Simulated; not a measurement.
# CH6BClSi: one molecule under many settings

Aim: run CH6BClSi under a spread of inputs, and see what each costs and gives.

Computed with an electronic-structure code, Gaussian basis. Level: the settings change from run to run.

### Step 1. The geometry

The geometry comes from an earlier relaxation with PBE0-D4 in a triple-zeta def2 set; it is a stationary point, not always the lowest conformer.

SMILES `CB[SiH2]Cl`, 10 atoms, charge 0, spin multiplicity 1.

Atoms are counted from 1 here; the program's logs count them from 0.

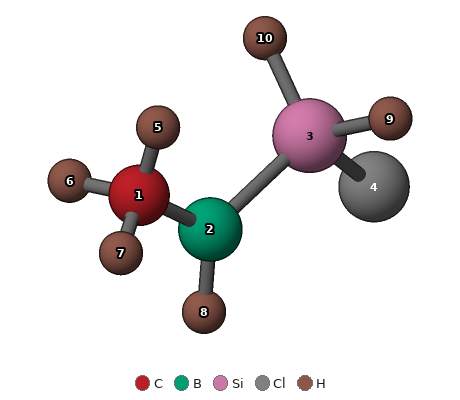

The structure; carbon red, boron teal, silicon pink, chlorine grey, hydrogen brown; atoms are numbered from 1 in the order of the file.

Geometry (Å):

| atom | x (Å) | y (Å) | z (Å) |
| --- | --- | --- | --- |
| C1 | -1.40885 | 0.71137 | -0.03934 |
| B2 | -0.46822 | -0.50702 | -0.22940 |
| Si3 | 1.48699 | -0.37838 | 0.23639 |
| Cl4 | 2.61256 | -1.95402 | -0.48701 |
| H5 | -1.04472 | 1.52005 | 0.59697 |
| H6 | -1.49747 | 1.12870 | -1.05832 |
| H7 | -2.42870 | 0.44012 | 0.24554 |
| H8 | -0.91033 | -1.52012 | -0.69154 |
| H9 | 1.64332 | -0.36504 | 1.71862 |
| H10 | 2.09842 | 0.87325 | -0.28909 |

### Step 2. wB97X-V/def2-TZVP

Options: charge +1, multiplicity 2, a grid of angular degree 11, the search for lower states set to full.

in.yaml reads:

```yaml
crystal:
  periodic: [false, false, false]
  atoms:
    - {symbol: C, position_ang: [-1.408847, 0.711366, -0.039345]}
    - {symbol: B, position_ang: [-0.468218, -0.507022, -0.229398]}
    - {symbol: Si, position_ang: [1.486989, -0.378382, 0.236392]}
    - {symbol: Cl, position_ang: [2.612559, -1.954019, -0.487014]}
    - {symbol: H, position_ang: [-1.044720, 1.520045, 0.596968]}
    - {symbol: H, position_ang: [-1.497472, 1.128703, -1.058324]}
    - {symbol: H, position_ang: [-2.428702, 0.440116, 0.245537]}
    - {symbol: H, position_ang: [-0.910328, -1.520116, -0.691537]}
    - {symbol: H, position_ang: [1.643323, -0.365040, 1.718615]}
    - {symbol: H, position_ang: [2.098416, 0.873249, -0.289094]}
basis:
  gaussian: {orbitals: def2-TZVP, final_grid: {core_spheres: 5, valence_spheres: 4, degree: 11}}
total_charge: 1
magnetization: {spin_polarized: true, initial_magnetization: 1}
hamiltonian: {xc: {name: wB97X-V}}
scf: {lower_state_search: full}
output: {forces: true}
```

Command:

```console
> dft run in.yaml --threads 2 --pin off --events-out ev --progress --plain --max-ram 4352MiB
```

What it wrote, cut to the lines that bear on the results:

```text
Functional definition: wB97X-V
  name "wB97X-V"
  cite "Mardirossian & Head-Gordon, Phys. Chem. Chem. Phys. 16, 9904 (2014) doi:10.1039/C3CP54374A"
  cite "Becke, J. Chem. Phys. 107, 8554 (1997) doi:10.1063/1.475007"
  cite "Vydrov & Van Voorhis, J. Chem. Phys. 133, 244103 (2010) doi:10.1063/1.3521275"
[...]
      + integral(e_c_pw_opposite_spin*poly(b97_u_opposite, cos0, cos1)) + vv10(b, c)
1128 factors; their error is unknown
303 factors; integrals over basis functions are off by at most 2.5e-5 eV
[...]
mean field -22199.71610522 eV, -815.8245193588 hartree, gradient 4.8e-5 eV, S^2 0.757137; 4 other end points of the search recorded, 0 dependent functions left out
[...]
reference -22199.71610364 eV, -815.8245193008 hartree; 24, 23 occupied and 148, 149 virtual orbitals, 1128 factors
Total energy: -22199.71610364 eV, -815.8245193008 hartree
Atom 0 at    -1.408847     0.711366    -0.039345 Å, force     1.354087     0.452921     0.120993 eV/Å
Atom 1 at    -0.468218    -0.507022    -0.229398 Å, force    -3.944999     0.185958    -0.645823 eV/Å
Atom 2 at     1.486989    -0.378382     0.236392 Å, force     3.889197    -0.430794     0.453139 eV/Å
Atom 3 at     2.612559    -1.954019    -0.487014 Å, force    -1.007200     0.838977     0.300784 eV/Å
Atom 4 at    -1.044720     1.520045     0.596968 Å, force    -0.172396     0.176256     0.050469 eV/Å
Atom 5 at    -1.497472     1.128703    -1.058324 Å, force     0.206515    -0.031875    -0.124601 eV/Å
Atom 6 at    -2.428702     0.440116     0.245537 Å, force     0.018107    -0.499142     0.222630 eV/Å
Atom 7 at    -0.910328    -1.520116    -0.691537 Å, force     0.916381    -0.410219     0.037271 eV/Å
Atom 8 at     1.643323    -0.365040     1.718615 Å, force    -0.687194    -0.249133    -0.033174 eV/Å
Atom 9 at     2.098416     0.873249    -0.289094 Å, force    -0.572499    -0.032949    -0.381689 eV/Å
Dipole moment:    -0.783824     0.516625     0.112233 e Å
```

Run time: 30 s. Hardware: 2 threads of Arm Neoverse V1, shared host; peak memory 0.59 GiB.

Largest force 4.002 eV/Å, ⟨S²⟩ 0.757.

### Step 3. wPBEh/x2c-TZVPPall

This run has the search for lower states set to light.

Edit in.yaml of step 2 so:

```diff
@@ -14,7 +14,5 @@
 basis:
-  gaussian: {orbitals: def2-TZVP, final_grid: {core_spheres: 5, valence_spheres: 4, degree: 11}}
-total_charge: 1
-magnetization: {spin_polarized: true, initial_magnetization: 1}
-hamiltonian: {xc: {name: wB97X-V}}
-scf: {lower_state_search: full}
+  gaussian: {orbitals: x2c-TZVPPall}
+hamiltonian: {xc: {name: wPBEh}}
+scf: {lower_state_search: light}
 output: {forces: true}
```

The command is unchanged.

What it wrote, cut to the lines that bear on the results:

```text
Functional definition: wPBEh
  name "wPBEh"
  cite "Heyd, Scuseria & Ernzerhof, J. Chem. Phys. 118, 8207 (2003) doi:10.1063/1.1564060"
  cite "Krukau, Vydrov, Izmaylov & Scuseria, J. Chem. Phys. 125, 224106 (2006) doi:10.1063/1.2404663"
  cite "Heyd & Scuseria, J. Chem. Phys. 120, 7274 (2004) doi:10.1063/1.1668634"
  cite "Ernzerhof & Perdew, J. Chem. Phys. 109, 3313 (1998) doi:10.1063/1.476928"
  cite "Perdew, Burke & Ernzerhof, Phys. Rev. Lett. 77, 3865 (1996) doi:10.1103/PhysRevLett.77.3865"
  parent pbe
[...]
1310 factors; their error is unknown
115 factors; integrals over basis functions are off by at most 4.8e-7 eV
[...]
mean field -22260.47171448 eV, -818.0572468176 hartree, gradient 3.3e-5 eV, S^2 0.000000; 0 other end points of the search recorded, 0 dependent functions left out
[...]
Relativity: scalar
Atom 0 at    -1.408847     0.711366    -0.039345 Å, force    -0.014698     0.019954    -0.007859 eV/Å
Atom 1 at    -0.468218    -0.507022    -0.229398 Å, force    -0.024502    -0.004110    -0.007570 eV/Å
Atom 2 at     1.486989    -0.378382     0.236392 Å, force     0.000365     0.032919     0.023578 eV/Å
Atom 3 at     2.612559    -1.954019    -0.487014 Å, force     0.028024    -0.028353    -0.012341 eV/Å
Atom 4 at    -1.044720     1.520045     0.596968 Å, force    -0.018463    -0.024693    -0.021751 eV/Å
Atom 5 at    -1.497472     1.128703    -1.058324 Å, force    -0.003376    -0.008704     0.034222 eV/Å
Atom 6 at    -2.428702     0.440116     0.245537 Å, force     0.031311     0.011657    -0.008474 eV/Å
Atom 7 at    -0.910328    -1.520116    -0.691537 Å, force     0.008204     0.016804     0.009832 eV/Å
Atom 8 at     1.643323    -0.365040     1.718615 Å, force     0.000370     0.003049    -0.021112 eV/Å
Atom 9 at     2.098416     0.873249    -0.289094 Å, force    -0.007235    -0.018524     0.011475 eV/Å
Dipole moment:    -0.409230     0.315570     0.044480 e Å
```

Wall time 7.5 s (2 threads of Arm Neoverse V1, shared host); peak memory 0.63 GiB.

Largest force 0.042 eV/Å, dipole 2.49 D.

### Step 4. r2SCANh/def2-mTZVP

Set apart from the defaults: atoms shaken by 0.15 Å, density fitting with def2-universal-jkfit, a grid of angular degree 47, D3(BJ) dispersion.

in.yaml reads:

```yaml
crystal:
  periodic: [false, false, false]
  atoms:
    - {symbol: C, position_ang: [-1.175236, 0.528484, -0.102871]}
    - {symbol: B, position_ang: [-0.426134, -0.503610, -0.337807]}
    - {symbol: Si, position_ang: [1.328697, -0.158663, 0.129837]}
    - {symbol: Cl, position_ang: [2.896715, -2.021921, -0.065256]}
    - {symbol: H, position_ang: [-0.820986, 1.534998, 0.806827]}
    - {symbol: H, position_ang: [-1.325269, 0.898121, -1.008904]}
    - {symbol: H, position_ang: [-2.593849, 0.443369, 0.199945]}
    - {symbol: H, position_ang: [-0.787634, -1.373136, -0.889742]}
    - {symbol: H, position_ang: [1.602787, -0.434499, 1.926567]}
    - {symbol: H, position_ang: [1.955298, 0.934838, 0.039217]}
basis:
  gaussian: {orbitals: def2-mTZVP, fitting: {mean_field: def2-universal-jkfit}, final_grid: {core_spheres: 20, valence_spheres: 16, degree: 47}}
hamiltonian: {xc: {name: r2SCANh}, dispersion: d3bj}
output: {forces: true}
```

Launched as before.

What it wrote, cut to the lines that bear on the results:

```text
Warning: the engine holds no damping parameters fitted to this dispersion correction and functional, so the run takes those fitted to r2scanh beside the three-body term, which d3bj leaves out (hamiltonian.dispersion, under Limitations)
Functional definition: r2SCANh
  name "r2SCANh"
  cite "Bursch, Neugebauer, Ehlert & Grimme, J. Chem. Phys. 156, 134105 (2022) doi:10.1063/5.0086040"
  cite "Furness, Kaplan, Ning, Perdew & Sun, J. Phys. Chem. Lett. 11, 8208 (2020) doi:10.1021/acs.jpclett.0c02405"
  cite "Furness, Kaplan, Ning, Perdew & Sun, J. Phys. Chem. Lett. 11, 9248 (2020) doi:10.1021/acs.jpclett.0c03077"
  parent r2scan
[...]
514 factors; integrals over basis functions are off by at most 8.2e-1 eV
[...]
mean field -22203.62112894 eV, -815.9680263338 hartree, gradient 3.4e-5 eV, S^2 0.000000; 0 other end points of the search recorded, 0 dependent functions left out
[...]
reference -22203.62114132 eV, -815.9680267885 hartree; 24, 24 occupied and 76, 76 virtual orbitals, 514 factors
Total energy: -22203.69370606 eV, -815.9706934936 hartree
Atom 0 at    -1.175236     0.528484    -0.102871 Å, force    -9.296928     9.739905    10.205721 eV/Å
Atom 1 at    -0.426134    -0.503610    -0.337807 Å, force     4.866334    -6.756939    -1.223254 eV/Å
Atom 2 at     1.328697    -0.158663     0.129837 Å, force     2.133992    -8.239394     4.865287 eV/Å
Atom 3 at     2.896715    -2.021921    -0.065256 Å, force    -1.467270     1.927598    -0.397283 eV/Å
Atom 4 at    -0.820986     1.534998     0.806827 Å, force    -0.948338    -2.869245    -3.079794 eV/Å
Atom 5 at    -1.325269     0.898121    -1.008904 Å, force    -0.579390     2.490734    -4.463459 eV/Å
Atom 6 at    -2.593849     0.443369     0.199945 Å, force     4.127551    -0.107391    -0.785354 eV/Å
Atom 7 at    -0.787634    -1.373136    -0.889742 Å, force    -0.851362    -2.558817    -1.426362 eV/Å
Atom 8 at     1.602787    -0.434499     1.926567 Å, force    -1.078194     0.658084    -2.588043 eV/Å
Atom 9 at     1.955298     0.934838     0.039217 Å, force     3.093605     5.715465    -1.107461 eV/Å
Dipole moment:    -0.911840     0.797843    -0.224379 e Å
```

Wall time 3.6 s (2 threads of Arm Neoverse V1, shared host).

Largest force 16.895 eV/Å, dipole 5.92 D.

### Step 5. BHLYP/6-31G*

Set apart from the defaults: D3(BJ) with three-body dispersion.

in.yaml reads:

```yaml
crystal:
  periodic: [false, false, false]
  atoms:
    - {symbol: C, position_ang: [-1.408847, 0.711366, -0.039345]}
    - {symbol: B, position_ang: [-0.468218, -0.507022, -0.229398]}
    - {symbol: Si, position_ang: [1.486989, -0.378382, 0.236392]}
    - {symbol: Cl, position_ang: [2.612559, -1.954019, -0.487014]}
    - {symbol: H, position_ang: [-1.044720, 1.520045, 0.596968]}
    - {symbol: H, position_ang: [-1.497472, 1.128703, -1.058324]}
    - {symbol: H, position_ang: [-2.428702, 0.440116, 0.245537]}
    - {symbol: H, position_ang: [-0.910328, -1.520116, -0.691537]}
    - {symbol: H, position_ang: [1.643323, -0.365040, 1.718615]}
    - {symbol: H, position_ang: [2.098416, 0.873249, -0.289094]}
basis:
  gaussian: {orbitals: "6-31G*"}
hamiltonian: {xc: {name: BHLYP}, dispersion: d3bjatm}
output: {forces: true}
```

Same command.

What it wrote, cut to the lines that bear on the results:

```text
Functional definition: BHLYP
  name "BHLYP"
  cite "Becke, J. Chem. Phys. 98, 1372 (1993) doi:10.1063/1.464304"
  cite "Becke, Phys. Rev. A 38, 3098 (1988) doi:10.1103/PhysRevA.38.3098"
  cite "Lee, Yang & Parr, Phys. Rev. B 37, 785 (1988) doi:10.1103/PhysRevB.37.785"
[...]
807 factors; integrals over basis functions are off by at most 8.0e-4 eV
[...]
mean field -22210.09988660 eV, -816.2061162861 hartree, gradient 4.1e-5 eV, S^2 0.000000; 0 other end points of the search recorded, 0 dependent functions left out
[...]
reference -22210.10004918 eV, -816.2061222607 hartree; 24, 24 occupied and 56, 56 virtual orbitals, 807 factors
Total energy: -22210.40177741 eV, -816.2172105687 hartree
Atom 0 at    -1.408847     0.711366    -0.039345 Å, force    -0.202558     0.244981    -0.138144 eV/Å
Atom 1 at    -0.468218    -0.507022    -0.229398 Å, force     0.000041    -0.331008    -0.080134 eV/Å
Atom 2 at     1.486989    -0.378382     0.236392 Å, force     0.015316     0.356771     0.234777 eV/Å
Atom 3 at     2.612559    -1.954019    -0.487014 Å, force     0.086859    -0.132544    -0.063984 eV/Å
Atom 4 at    -1.044720     1.520045     0.596968 Å, force    -0.083021    -0.138052    -0.079497 eV/Å
Atom 5 at    -1.497472     1.128703    -1.058324 Å, force     0.013159    -0.044182     0.193781 eV/Å
Atom 6 at    -2.428702     0.440116     0.245537 Å, force     0.190060     0.055285     0.000847 eV/Å
Atom 7 at    -0.910328    -1.520116    -0.691537 Å, force     0.067783     0.189928     0.081202 eV/Å
Atom 8 at     1.643323    -0.365040     1.718615 Å, force    -0.005691    -0.011007    -0.221625 eV/Å
Atom 9 at     2.098416     0.873249    -0.289094 Å, force    -0.081948    -0.190172     0.072776 eV/Å
Dipole moment:    -0.474966     0.384253     0.072652 e Å
```

It took 2.2 s on 2 threads of Arm Neoverse V1, shared host.

Largest force 0.427 eV/Å, dipole 2.96 D.

### Step 6. B97/aug-cc-pVTZ

Edit in.yaml of step 5 so:

```diff
@@ -14,4 +14,4 @@
 basis:
-  gaussian: {orbitals: "6-31G*"}
-hamiltonian: {xc: {name: BHLYP}, dispersion: d3bjatm}
+  gaussian: {orbitals: aug-cc-pVTZ}
+hamiltonian: {xc: {name: B97}}
 output: {forces: true}
```

The command is unchanged.

What it wrote, cut to the lines that bear on the results:

```text
Functional definition: B97
  name "B97"
  cite "Becke, J. Chem. Phys. 107, 8554 (1997) doi:10.1063/1.475007"
[...]
      + integral(e_c_pw_opposite_spin*poly(b97_u_opposite, cos0, cos1, cos2))
1524 factors; their error is unknown
[...]
mean field -22210.52560680 eV, -816.2217612151 hartree, gradient 1.8e-5 eV, S^2 0.000000; 0 other end points of the search recorded, 0 dependent functions left out
[...]
reference -22210.52565184 eV, -816.2217628702 hartree; 24, 24 occupied and 306, 306 virtual orbitals, 1524 factors
Total energy: -22210.52565184 eV, -816.2217628702 hartree
Atom 0 at    -1.408847     0.711366    -0.039345 Å, force    -0.090192     0.093838     0.012419 eV/Å
Atom 1 at    -0.468218    -0.507022    -0.229398 Å, force    -0.043775    -0.180717    -0.064432 eV/Å
Atom 2 at     1.486989    -0.378382     0.236392 Å, force    -0.082669     0.265276     0.148459 eV/Å
Atom 3 at     2.612559    -1.954019    -0.487014 Å, force     0.239831    -0.312031    -0.140564 eV/Å
Atom 4 at    -1.044720     1.520045     0.596968 Å, force    -0.007912     0.028804     0.017843 eV/Å
Atom 5 at    -1.497472     1.128703    -1.058324 Å, force    -0.017589     0.031879    -0.033116 eV/Å
Atom 6 at    -2.428702     0.440116     0.245537 Å, force    -0.035588     0.005744     0.014461 eV/Å
Atom 7 at    -0.910328    -1.520116    -0.691537 Å, force     0.006861     0.034217     0.016392 eV/Å
Atom 8 at     1.643323    -0.365040     1.718615 Å, force     0.011258     0.004622     0.034499 eV/Å
Atom 9 at     2.098416     0.873249    -0.289094 Å, force     0.019775     0.028368    -0.005961 eV/Å
Dipole moment:    -0.408744     0.324336     0.053082 e Å
```

Run time: 24 s. Hardware: 2 threads of Arm Neoverse V1, shared host; peak memory 1.2 GiB.

Largest force 0.418 eV/Å, dipole 2.52 D.

[end of part 1 of 2]
